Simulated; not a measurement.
# Vibrational spectrum of crystalline GaAs

GaAs in the cubic space group F4̄3m, with a = 5.603 Å. The phonons were computed with LDA by density-functional perturbation theory on 4 × 4 × 4 wavevectors (a plane-wave cutoff of 420 eV and 12 × 12 × 12 k-points), at the computed lattice constants. The density of states beside it is slightly smoothed.

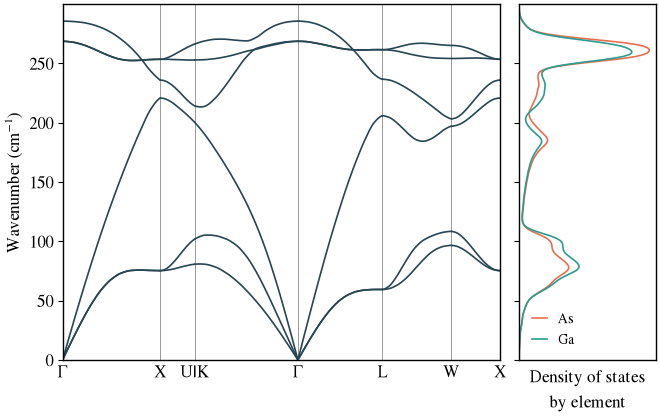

## Exercises

1. Which of the acoustic branches coincide along a line from Γ?
2. How many atoms does the primitive cell hold, judging by the number of branches?
3. What is the highest frequency on the path, in cm⁻¹ and in meV?
4. What do the slopes of the acoustic branches at Γ tell?

## Answers

1. Along Γ–X, for example, the two lowest branches coincide: they are the transverse acoustic pair, which reaches 75.3 cm⁻¹ at X.
2. Two: there are 6 branches, three for each atom.
3. 286 cm⁻¹, which is 35.4 meV.
4. The slopes of the acoustic branches next to Γ give speeds of sound towards X of 2.9 km/s for the two transverse waves and 4.8 km/s for the longitudinal one.

Close to Γ the long-range electric field of the longitudinal optical vibrations matters: towards X the highest mode starts at 286 cm⁻¹, while without that field no zone-centre mode would lie above 269 cm⁻¹.

The run (DFPT phonons, LDA, GaAs, 2 atoms, k-mesh 12×12×12, cutoff 420 eV, q-mesh 4×4×4) took 3.3 min on 4 threads of AMD EPYC 9R14 (Zen 4), shared host.
